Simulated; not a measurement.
**CH₅AlOSi: one molecule under many settings**

Aim: run CH₅AlOSi under a spread of inputs, and see what each costs and gives.

Method: the settings change from run to run; program: unnamed code, Gaussian basis.

**1. The molecule**

The geometry comes from an earlier relaxation with PBE0-D4 in a triple-zeta def2 set; it is a stationary point, not always the lowest conformer.

SMILES `C[SiH]1[O][AlH]1`, 9 atoms, charge 0, spin multiplicity 1.

Atoms are counted from 1 here; the program's logs count them from 0.

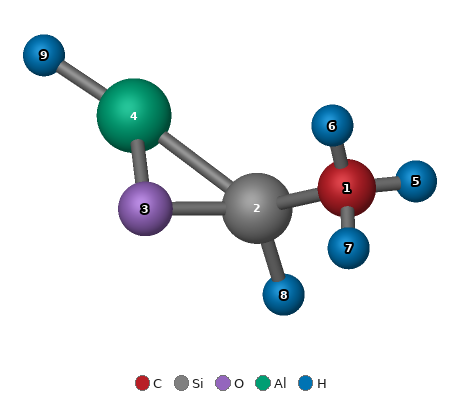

The structure; carbon red, silicon grey, oxygen purple, aluminium teal, hydrogen blue; atoms are numbered from 1 in the order of the file.

**2. HSE06/6-31G***

Set apart from the defaults: multiplicity 3, D3(BJ) with three-body dispersion.

The input, in.yaml:

```yaml
crystal:
  periodic: [false, false, false]
  atoms:
    - {symbol: C, position_ang: [-0.204247, 0.732054, -1.336568]}
    - {symbol: Si, position_ang: [0.042499, -0.628878, -0.087342]}
    - {symbol: O, position_ang: [1.159026, -0.299532, 1.130744]}
    - {symbol: Al, position_ang: [-0.217777, -0.539239, 2.174190]}
    - {symbol: H, position_ang: [-1.020080, 0.475475, -2.017930]}
    - {symbol: H, position_ang: [-0.435290, 1.686491, -0.861656]}
    - {symbol: H, position_ang: [0.705931, 0.850498, -1.933284]}
    - {symbol: H, position_ang: [0.336186, -1.886517, -0.836066]}
    - {symbol: H, position_ang: [-0.277946, -0.436453, 3.750913]}
basis:
  gaussian: {orbitals: "6-31G*"}
magnetization: {spin_polarized: true, initial_magnetization: 2}
hamiltonian: {xc: {name: HSE06}, dispersion: d3bjatm}
```

Run with:

```bash
$ dft run in.yaml --threads 2 --pin off --events-out ev --progress --plain --max-ram 4352MiB
```

Log:

```text
Functional definition: HSE06
  name "HSE06"
  cite "Heyd, Scuseria & Ernzerhof, J. Chem. Phys. 118, 8207 (2003) doi:10.1063/1.1564060"
  cite "Krukau, Vydrov, Izmaylov & Scuseria, J. Chem. Phys. 125, 224106 (2006) doi:10.1063/1.2404663"
  cite "Heyd & Scuseria, J. Chem. Phys. 120, 7274 (2004) doi:10.1063/1.1668634"
  cite "Ernzerhof & Perdew, J. Chem. Phys. 109, 3313 (1998) doi:10.1063/1.476928"
  cite "Perdew, Burke & Ernzerhof, Phys. Rev. Lett. 77, 3865 (1996) doi:10.1103/PhysRevLett.77.3865"
  parent pbe
  parameter a = 0.25
  parameter omega = 0.11/bohr
  # The whole range is PBE's own exchange, as in plane waves. The composition of these papers is wPBEh.
  exchange = pbe_x - a*pbe_x_sr(omega) + a*exact_x_sr(omega)
  correlation = pbe_c
757 factors; integrals over basis functions are off by at most 9.3e-4 eV
115 factors; integrals over basis functions are off by at most 2.7e-7 eV
mean field evaluation 1: about -17617.9433 eV, gradient 4.5e1 eV
mean field evaluation 2: about -17570.2890 eV, gradient 1.1e2 eV
mean field evaluation 4: about -17626.1190 eV, gradient 7.5e0 eV
mean field evaluation 8: about -17626.6073 eV, gradient 9.5e-1 eV
mean field evaluation 16: about -17626.6306 eV, gradient 1.2e-1 eV
mean field evaluation 32: about -17626.6398 eV, gradient 2.1e-1 eV
mean field evaluation 64: about -17626.6095 eV, gradient 3.3e-4 eV
mean field -17626.64043089 eV, -647.7670880692 hartree, gradient 8.7e-6 eV, S^2 2.005093; 3 other end points of the search recorded, 0 dependent functions left out
reference -17626.64047782 eV, -647.7670897937 hartree; 24, 22 occupied and 54, 56 virtual orbitals, 757 factors
Total energy: -17626.76705486 eV, -647.7717414144 hartree
```

It took 12 s on 2 threads of Arm Neoverse V1, shared host.

⟨S²⟩ 2.005.

**3. RPBE/def2-TZVP**

Options: D3(BJ) dispersion, relativity set to scalar.

in.yaml: that of step 2 with these lines changed.

```diff
@@ -13,4 +13,4 @@
 basis:
-  gaussian: {orbitals: "6-31G*"}
-magnetization: {spin_polarized: true, initial_magnetization: 2}
-hamiltonian: {xc: {name: HSE06}, dispersion: d3bjatm}
+  gaussian: {orbitals: def2-TZVP}
+hamiltonian: {xc: {name: RPBE}, dispersion: d3bj, pseudopotentials: {relativity: scalar}}
+output: {forces: true}
```

Launched as before.

Log:

```text
Functional definition: RPBE
  name "RPBE"
  cite "Hammer, Hansen & Nørskov, Phys. Rev. B 59, 7413 (1999) doi:10.1103/PhysRevB.59.7413"
  cite "Perdew, Burke & Ernzerhof, Phys. Rev. Lett. 77, 3865 (1996) doi:10.1103/PhysRevLett.77.3865"
  parameter kappa = 0.804
  parameter beta = 0.06672455060314922
  exchange = rpbe_x(kappa = kappa, mu = beta*pi^2/3)
  correlation = pbe_c(beta = beta)
1062 factors; their error is unknown
mean field evaluation 1: about -17652.5681 eV, gradient 8.9e1 eV
mean field evaluation 2: about -17489.0737 eV, gradient 2.2e2 eV
mean field evaluation 4: about -17667.3714 eV, gradient 2.7e1 eV
mean field evaluation 8: about -17668.8071 eV, gradient 4.0e-1 eV
mean field evaluation 16: about -17668.7877 eV, gradient 1.2e-4 eV
mean field -17668.78767331 eV, -649.3159706596 hartree, gradient 5.3e-5 eV, S^2 0.000000; 0 other end points of the search recorded, 0 dependent functions left out
the calculation of the forces begins
reference -17668.78772067 eV, -649.3159724001 hartree; 23, 23 occupied and 143, 143 virtual orbitals, 1062 factors
Total energy: -17670.00078820 eV, -649.3605518095 hartree
Relativity: scalar
Atom 0 at    -0.204247     0.732054    -1.336568 Å, force    -0.006662     0.021684    -0.006214 eV/Å
Atom 1 at     0.042499    -0.628878    -0.087342 Å, force    -0.477866    -0.136512    -0.303331 eV/Å
Atom 2 at     1.159026    -0.299532     1.130744 Å, force     0.948452     0.219133     0.139533 eV/Å
Atom 3 at    -0.217777    -0.539239     2.174190 Å, force    -0.521601    -0.104605     0.199405 eV/Å
Atom 4 at    -1.020080     0.475475    -2.017930 Å, force    -0.168597    -0.073313    -0.132080 eV/Å
Atom 5 at    -0.435290     1.686491    -0.861656 Å, force    -0.046001     0.182360     0.121390 eV/Å
Atom 6 at     0.705931     0.850498    -1.933284 Å, force     0.205150     0.009993    -0.117365 eV/Å
Atom 7 at     0.336186    -1.886517    -0.836066 Å, force     0.044253    -0.139881    -0.093165 eV/Å
Atom 8 at    -0.277946    -0.436453     3.750913 Å, force     0.022874     0.021140     0.191828 eV/Å
Dipole moment:    -0.243605     0.081381    -0.015565 e Å
```

It took 2.8 s on 2 threads of Arm Neoverse V1, shared host.

Largest force 0.983 eV/Å, dipole 1.24 D.

**4. B2PLYP/STO-3G**

Set apart from the defaults: unrestricted orbitals.

in.yaml: that of step 3 with these lines changed.

```diff
@@ -13,4 +13,5 @@
 basis:
-  gaussian: {orbitals: def2-TZVP}
-hamiltonian: {xc: {name: RPBE}, dispersion: d3bj, pseudopotentials: {relativity: scalar}}
+  gaussian: {orbitals: STO-3G}
+magnetization: {spin_polarized: true, initial_magnetization: 0}
+hamiltonian: {xc: {name: B2PLYP}}
 output: {forces: true}
```

Launched as before.

Log:

```text
Functional definition: B2PLYP
  name "B2PLYP"
  cite "Grimme, J. Chem. Phys. 124, 034108 (2006) doi:10.1063/1.2148954"
  cite "Becke, Phys. Rev. A 38, 3098 (1988) doi:10.1103/PhysRevA.38.3098"
  cite "Lee, Yang & Parr, Phys. Rev. B 37, 785 (1988) doi:10.1103/PhysRevB.37.785"
  parameter a = 0.53
  parameter c = 0.27
  exchange = (1 - a)*b88_x + a*exact_x
  correlation = (1 - c)*lyp_c + c*(mp2_os + mp2_ss)
401 factors; integrals over basis functions are off by at most 5.8e-5 eV
mean field evaluation 1: about -17408.7592 eV, gradient 2.3e1 eV
mean field evaluation 2: about -17408.7737 eV, gradient 2.3e1 eV
mean field evaluation 4: about -17413.0578 eV, gradient 2.1e0 eV
mean field evaluation 8: about -17413.0995 eV, gradient 7.8e-2 eV
mean field evaluation 16: about -17413.0996 eV, gradient 3.3e-6 eV
mean field -17413.09959045 eV, -639.9196069263 hartree, gradient 3.3e-6 eV, S^2 0.000000; 2 other end points of the search recorded, 0 dependent functions left out
12 core orbitals not correlated: weight in the atoms' cores, before any rotation towards them, 0.999 or more for the frozen orbitals, at most 0.000 for the correlated occupied ones
reference -17413.09971268 eV, -639.9196114181 hartree; 11, 11 occupied and 10, 10 virtual orbitals, 401 factors
second order -6.69076220 eV of doubles, -0.00000000 eV of singles
the calculation of the forces begins
Total energy: -17414.90621847 eV, -639.9859992815 hartree
Atom 0 at    -0.204247     0.732054    -1.336568 Å, force     0.290826    -0.123042    -0.211793 eV/Å
Atom 1 at     0.042499    -0.628878    -0.087342 Å, force    -3.006281    -1.902695     0.612790 eV/Å
Atom 2 at     1.159026    -0.299532     1.130744 Å, force     2.126686     0.633168     2.623704 eV/Å
Atom 3 at    -0.217777    -0.539239     2.174190 Å, force     0.664360     0.092170    -1.308935 eV/Å
Atom 4 at    -1.020080     0.475475    -2.017930 Å, force    -0.099347     0.085949    -0.123759 eV/Å
Atom 5 at    -0.435290     1.686491    -0.861656 Å, force    -0.040241     0.245508    -0.018578 eV/Å
Atom 6 at     0.705931     0.850498    -1.933284 Å, force     0.016688     0.234926    -0.189926 eV/Å
Atom 7 at     0.336186    -1.886517    -0.836066 Å, force     0.029177     0.845123     0.308385 eV/Å
Atom 8 at    -0.277946    -0.436453     3.750913 Å, force     0.018132    -0.111107    -1.691888 eV/Å
Dipole moment:    -0.416305    -0.065303     0.223500 e Å
```

It took 3 s on 2 threads of Arm Neoverse V1, shared host.

Largest force 3.610 eV/Å, dipole 2.29 D, ⟨S²⟩ 0.000.

**5. CAM-B3LYP/STO-3G**

Set apart from the defaults: charge +1, multiplicity 2, atoms shaken by 0.15 Å.

The input, in.yaml:

```yaml
crystal:
  periodic: [false, false, false]
  atoms:
    - {symbol: C, position_ang: [-0.442906, 0.748797, -1.419290]}
    - {symbol: Si, position_ang: [0.014717, -0.593624, -0.299982]}
    - {symbol: O, position_ang: [1.013564, -0.172039, 1.207360]}
    - {symbol: Al, position_ang: [0.025385, -0.643425, 2.093907]}
    - {symbol: H, position_ang: [-0.990012, 0.490889, -2.243320]}
    - {symbol: H, position_ang: [-0.312035, 1.615932, -0.873229]}
    - {symbol: H, position_ang: [0.701469, 0.853495, -1.690416]}
    - {symbol: H, position_ang: [0.308889, -2.019413, -0.573523]}
    - {symbol: H, position_ang: [-0.261660, -0.466528, 3.431583]}
basis:
  gaussian: {orbitals: STO-3G}
total_charge: 1
magnetization: {spin_polarized: true, initial_magnetization: 1}
hamiltonian: {xc: {name: CAM-B3LYP}}
output: {forces: true}
```

Same command.

Log:

```text
Functional definition: CAM-B3LYP
  name "CAM-B3LYP"
  cite "Yanai, Tew & Handy, Chem. Phys. Lett. 393, 51 (2004) doi:10.1016/j.cplett.2004.06.011"
  cite "Iikura, Tsuneda, Yanai & Hirao, J. Chem. Phys. 115, 3540 (2001) doi:10.1063/1.1383587"
  cite "Becke, Phys. Rev. A 38, 3098 (1988) doi:10.1103/PhysRevA.38.3098"
  cite "Lee, Yang & Parr, Phys. Rev. B 37, 785 (1988) doi:10.1103/PhysRevB.37.785"
  cite "Vosko, Wilk & Nusair, Can. J. Phys. 58, 1200 (1980) doi:10.1139/p80-159"
  parameter alpha = 0.19
  parameter beta = 0.46
  parameter omega = 0.33/bohr
  parameter ac = 0.81
  # Exact exchange under (alpha + beta erf(omega r))/r, Becke's under what is left of 1/r.
  exchange = (1 - alpha - beta)*b88_x + beta*b88_x_sr(omega) + alpha*exact_x + beta*exact_x_lr(omega)
  correlation = (1 - ac)*vwn5_c + ac*lyp_c
403 factors; integrals over basis functions are off by at most 6.1e-5 eV
179 factors; integrals over basis functions are off by at most 2.8e-6 eV
mean field evaluation 1: about -17408.5014 eV, gradient 3.0e1 eV
mean field evaluation 2: about -17376.3626 eV, gradient 9.0e1 eV
mean field evaluation 4: about -17416.1809 eV, gradient 2.9e0 eV
mean field evaluation 8: about -17416.2049 eV, gradient 6.7e-2 eV
mean field evaluation 16: about -17416.2050 eV, gradient 3.9e-5 eV
mean field -17416.20499627 eV, -640.0337284853 hartree, gradient 3.9e-5 eV, S^2 0.755486; 0 other end points of the search recorded, 0 dependent functions left out
the calculation of the forces begins
reference -17416.20508937 eV, -640.0337319064 hartree; 23, 22 occupied and 10, 11 virtual orbitals, 403 factors
Total energy: -17416.20508937 eV, -640.0337319064 hartree
Atom 0 at    -0.442906     0.748797    -1.419290 Å, force     7.988143    -1.371884     1.602410 eV/Å
Atom 1 at     0.014717    -0.593624    -0.299982 Å, force    -0.059778    -2.390172     4.112970 eV/Å
Atom 2 at     1.013564    -0.172039     1.207360 Å, force    12.033070     5.635712   -14.596486 eV/Å
Atom 3 at     0.025385    -0.643425     2.093907 Å, force   -12.376847    -5.752868     9.405622 eV/Å
Atom 4 at    -0.990012     0.490889    -2.243320 Å, force    -2.369858     0.102287    -2.621183 eV/Å
Atom 5 at    -0.312035     1.615932    -0.873229 Å, force    -2.524145     3.200661     1.281832 eV/Å
Atom 6 at     0.701469     0.853495    -1.690416 Å, force    -1.978345    -0.472180    -1.495151 eV/Å
Atom 7 at     0.308889    -2.019413    -0.573523 Å, force     0.184176     1.039273    -0.633117 eV/Å
Atom 8 at    -0.261660    -0.466528     3.431583 Å, force    -0.896414     0.009171     2.943102 eV/Å
Dipole moment:    -0.225560    -0.327690     0.196564 e Å
```

Wall time 1.6 s (2 threads of Arm Neoverse V1, shared host).

Largest force 19.739 eV/Å, ⟨S²⟩ 0.755.

**6. rPW86-PBE/aug-cc-pVTZ**

Set apart from the defaults: D3(BJ) with three-body dispersion.

The input, in.yaml:

```yaml
crystal:
  periodic: [false, false, false]
  atoms:
    - {symbol: C, position_ang: [-0.204247, 0.732054, -1.336568]}
    - {symbol: Si, position_ang: [0.042499, -0.628878, -0.087342]}
    - {symbol: O, position_ang: [1.159026, -0.299532, 1.130744]}
    - {symbol: Al, position_ang: [-0.217777, -0.539239, 2.174190]}
    - {symbol: H, position_ang: [-1.020080, 0.475475, -2.017930]}
    - {symbol: H, position_ang: [-0.435290, 1.686491, -0.861656]}
    - {symbol: H, position_ang: [0.705931, 0.850498, -1.933284]}
    - {symbol: H, position_ang: [0.336186, -1.886517, -0.836066]}
    - {symbol: H, position_ang: [-0.277946, -0.436453, 3.750913]}
basis:
  gaussian: {orbitals: aug-cc-pVTZ}
hamiltonian: {xc: {name: rPW86-PBE}, dispersion: d3bjatm}
output: {forces: true}
```

Same command.

Log:

```text
Functional definition: rPW86-PBE
  name "rPW86-PBE"
  cite "Murray, Lee & Langreth, J. Chem. Theory Comput. 5, 2754 (2009) doi:10.1021/ct900365q"
  cite "Perdew, Burke & Ernzerhof, Phys. Rev. Lett. 77, 3865 (1996) doi:10.1103/PhysRevLett.77.3865"
  parent pbe
  exchange = rpw86_x
  correlation = pbe_c
1422 factors; their error is unknown
mean field evaluation 1: about -17644.3462 eV, gradient 1.0e2 eV
mean field evaluation 2: about -17452.5465 eV, gradient 2.3e2 eV
mean field evaluation 4: about -17663.1547 eV, gradient 2.9e1 eV
mean field evaluation 8: about -17664.7535 eV, gradient 5.0e-1 eV
mean field evaluation 16: about -17664.7267 eV, gradient 5.1e-3 eV
mean field -17664.72668228 eV, -649.1667319921 hartree, gradient 3.1e-5 eV, S^2 0.000000; 0 other end points of the search recorded, 0 dependent functions left out
the calculation of the forces begins
reference -17664.72684999 eV, -649.1667381552 hartree; 23, 23 occupied and 284, 284 virtual orbitals, 1422 factors
Total energy: -17664.89986522 eV, -649.1730963477 hartree
Atom 0 at    -0.204247     0.732054    -1.336568 Å, force    -0.044764     0.202942    -0.190696 eV/Å
Atom 1 at     0.042499    -0.628878    -0.087342 Å, force    -0.563812    -0.361447    -0.582734 eV/Å
Atom 2 at     1.159026    -0.299532     1.130744 Å, force     1.176201     0.275788     0.273532 eV/Å
Atom 3 at    -0.217777    -0.539239     2.174190 Å, force    -0.623439    -0.108486     0.597882 eV/Å
Atom 4 at    -1.020080     0.475475    -2.017930 Å, force    -0.057225    -0.006386    -0.058125 eV/Å
Atom 5 at    -0.435290     1.686491    -0.861656 Å, force    -0.018926     0.076671     0.023620 eV/Å
Atom 6 at     0.705931     0.850498    -1.933284 Å, force     0.069303     0.020260    -0.055783 eV/Å
Atom 7 at     0.336186    -1.886517    -0.836066 Å, force     0.031667    -0.112836    -0.067766 eV/Å
Atom 8 at    -0.277946    -0.436453     3.750913 Å, force     0.030994     0.013495     0.060070 eV/Å
Dipole moment:    -0.278740     0.070512    -0.012080 e Å
```

Wall time 20 s (2 threads of Arm Neoverse V1, shared host); peak memory 0.52 GiB.

Largest force 1.239 eV/Å, dipole 1.38 D.

**7. BLYP/ANO-RCC-VTZP**

This run has a grid of angular degree 11, D3(BJ) dispersion.

in.yaml: that of step 6 with these lines changed.

```diff
@@ -13,4 +13,4 @@
 basis:
-  gaussian: {orbitals: aug-cc-pVTZ}
-hamiltonian: {xc: {name: rPW86-PBE}, dispersion: d3bjatm}
+  gaussian: {orbitals: ANO-RCC-VTZP, final_grid: {core_spheres: 5, valence_spheres: 4, degree: 11}}
+hamiltonian: {xc: {name: BLYP}, dispersion: d3bj}
 output: {forces: true}
```

Launched as before.

Log:

```text
Functional definition: BLYP
  name "BLYP"
  cite "Becke, Phys. Rev. A 38, 3098 (1988) doi:10.1103/PhysRevA.38.3098"
  cite "Lee, Yang & Parr, Phys. Rev. B 37, 785 (1988) doi:10.1103/PhysRevB.37.785"
  parameter beta = 0.0042
  parameter a = 0.04918
  parameter b = 0.132
  parameter c = 0.2533
  parameter d = 0.349
  exchange = b88_x(beta = beta)
  correlation = lyp_c(a = a, b = b, c = c, d = d)
1418 factors; their error is unknown
mean field evaluation 1: about -17653.7292 eV, gradient 9.7e1 eV
mean field evaluation 2: about -17470.9526 eV, gradient 2.3e2 eV
mean field evaluation 4: about -17671.0402 eV, gradient 3.0e1 eV
mean field evaluation 8: about -17672.7829 eV, gradient 5.0e-1 eV
mean field evaluation 16: about -17672.7779 eV, gradient 1.4e-3 eV
mean field -17672.77785251 eV, -649.4626070408 hartree, gradient 5.4e-5 eV, S^2 0.000000; 0 other end points of the search recorded, 0 dependent functions left out
the calculation of the forces begins
reference -17672.77841280 eV, -649.4626276309 hartree; 23, 23 occupied and 175, 175 virtual orbitals, 1418 factors
Total energy: -17673.15999814 eV, -649.4766506335 hartree
Relativity: scalar
Atom 0 at    -0.204247     0.732054    -1.336568 Å, force     0.125237     0.018910    -0.105400 eV/Å
Atom 1 at     0.042499    -0.628878    -0.087342 Å, force    -0.512466    -0.332564    -0.528985 eV/Å
Atom 2 at     1.159026    -0.299532     1.130744 Å, force     0.887236     0.286522     0.245730 eV/Å
Atom 3 at    -0.217777    -0.539239     2.174190 Å, force    -0.471800    -0.108488     0.498503 eV/Å
Atom 4 at    -1.020080     0.475475    -2.017930 Å, force    -0.175497    -0.003291    -0.095685 eV/Å
Atom 5 at    -0.435290     1.686491    -0.861656 Å, force    -0.004376     0.119079     0.051094 eV/Å
Atom 6 at     0.705931     0.850498    -1.933284 Å, force     0.083748     0.060346    -0.067820 eV/Å
Atom 7 at     0.336186    -1.886517    -0.836066 Å, force     0.029165    -0.052131    -0.049269 eV/Å
Atom 8 at    -0.277946    -0.436453     3.750913 Å, force     0.038755     0.011616     0.051832 eV/Å
Dipole moment:    -0.300775     0.065838    -0.009551 e Å
```

Run time: 5.5 s. Hardware: 2 threads of Arm Neoverse V1, shared host.

Largest force 0.964 eV/Å, dipole 1.48 D.

**8. B2PLYP/cc-pVTZ**

Options: charge +1, multiplicity 2, high accuracy.

in.yaml: that of step 7 with these lines changed.

```diff
@@ -13,4 +13,6 @@
 basis:
-  gaussian: {orbitals: ANO-RCC-VTZP, final_grid: {core_spheres: 5, valence_spheres: 4, degree: 11}}
-hamiltonian: {xc: {name: BLYP}, dispersion: d3bj}
-output: {forces: true}
+  gaussian: {orbitals: cc-pVTZ}
+total_charge: 1
+magnetization: {spin_polarized: true, initial_magnetization: 1}
+hamiltonian: {xc: {name: B2PLYP}}
+accuracy: high
```

The command is unchanged.

Log:

```text
Functional definition: B2PLYP
  name "B2PLYP"
  cite "Grimme, J. Chem. Phys. 124, 034108 (2006) doi:10.1063/1.2148954"
  cite "Becke, Phys. Rev. A 38, 3098 (1988) doi:10.1103/PhysRevA.38.3098"
  cite "Lee, Yang & Parr, Phys. Rev. B 37, 785 (1988) doi:10.1103/PhysRevB.37.785"
  parameter a = 0.53
  parameter c = 0.27
  exchange = (1 - a)*b88_x + a*exact_x
  correlation = (1 - c)*lyp_c + c*(mp2_os + mp2_ss)
3481 factors; integrals over basis functions are off by at most 4.0e-9 eV
mean field evaluation 1: about -17604.2661 eV, gradient 6.5e1 eV
mean field evaluation 2: about -17604.4327 eV, gradient 6.5e1 eV
mean field evaluation 4: about -17618.7407 eV, gradient 2.0e1 eV
mean field evaluation 8: about -17620.7454 eV, gradient 6.8e-1 eV
mean field evaluation 16: about -17620.7533 eV, gradient 2.3e-3 eV
mean field evaluation 32: about -17620.7533 eV, gradient 3.8e-7 eV
mean field -17620.75329526 eV, -647.5507398251 hartree, gradient 7.0e-8 eV, S^2 0.758165; 1 other end points of the search recorded, 0 dependent functions left out
12 core orbitals not correlated: weight in the atoms' cores, before any rotation towards them, 1.000 or more for the frozen orbitals, at most 0.000 for the correlated occupied ones
reference -17620.75332463 eV, -647.5507409046 hartree; 11, 10 occupied and 175, 176 virtual orbitals, 3481 factors
second order -19.40891703 eV of doubles, -0.00000000 eV of singles
Total energy: -17625.99373223 eV, -647.7433223317 hartree
```

Run time: 37 s. Hardware: 2 threads of Arm Neoverse V1, shared host; peak memory 1.3 GiB.

⟨S²⟩ 0.758.

(Continued in part 2 of 2.)
